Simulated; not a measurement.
# Zone-centre vibrations of CdBr₂

CdBr₂, trigonal, space group R3̄m (No. 166), with a = 3.913 Å and c = 18.347 Å. The modes were computed with LDA by linear response (a plane-wave cutoff of 420 eV and 9 × 9 × 9 k-points), at the computed lattice constants. Each line is drawn with a width of 4 cm⁻¹, chosen for the plot; the lines are those of transverse modes, and the longitudinal ones of polar modes lie higher.

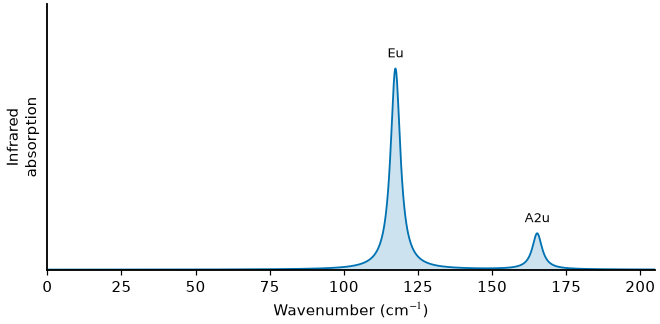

## Questions

1. At which wavenumber is the strongest infrared line?
2. How many lines does the infrared spectrum show, counting those above 3 % of the strongest?

## Answers

1. 117.4 cm⁻¹.
2. Two, although there are 6 optical modes at the zone centre.

| frequency (cm⁻¹) | modes | symmetry | infrared (strongest = 100) |
| --- | --- | --- | --- |
| 81.8 | 2 | Eg | 0 |
| 117.4 | 2 | Eu | 100 |
| 149.8 | 1 | A1g | 0 |
| 165.2 | 1 | A2u | 18 |

The run (DFPT phonons, LDA, CdBr2, 3 atoms, k-mesh 9×9×9, cutoff 420 eV) took 3 min on 2 threads of Intel Xeon Platinum 8488C (Sapphire Rapids), shared host.
